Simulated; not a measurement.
# How phonons limit the conductivity of LuH₂

LuH₂ in the cubic space group Fm3̄m, with a = 4.958 Å. Computed with PBEsol: phonons by linear response on 3 × 3 × 3 wavevectors and couplings interpolated to a 16 × 16 × 16 mesh, at the computed lattice constants.

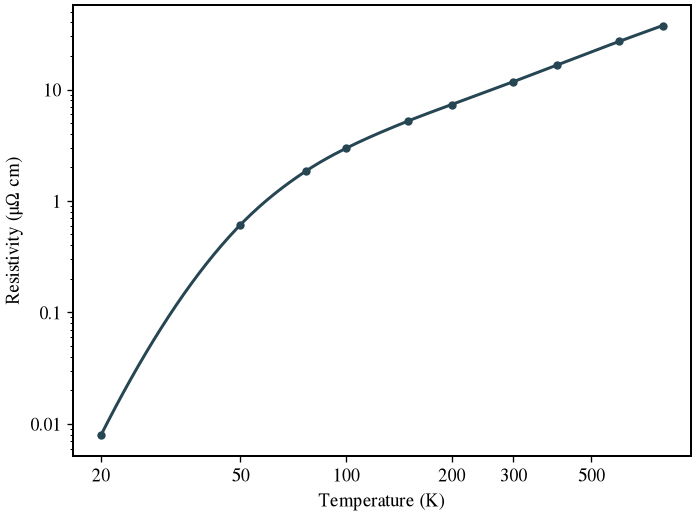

At 300 K scattering by phonons gives 11.8 μΩ cm. Between 20 and 50 K the resistivity rises as T to the power 4.8: fewer phonons are excited, and those that are scatter electrons through small angles. Impurities, defects and surfaces, which add to the resistivity of a real sample, are left out.

The run (DFPT phonons and electron-phonon coupling, PBEsol, LuH2, 3 atoms, k-mesh 9×9×9, cutoff 420 eV, q-mesh 3×3×3, dense mesh 16×16×16) took 2.5 min on 4 threads of Arm Neoverse V1, shared host.
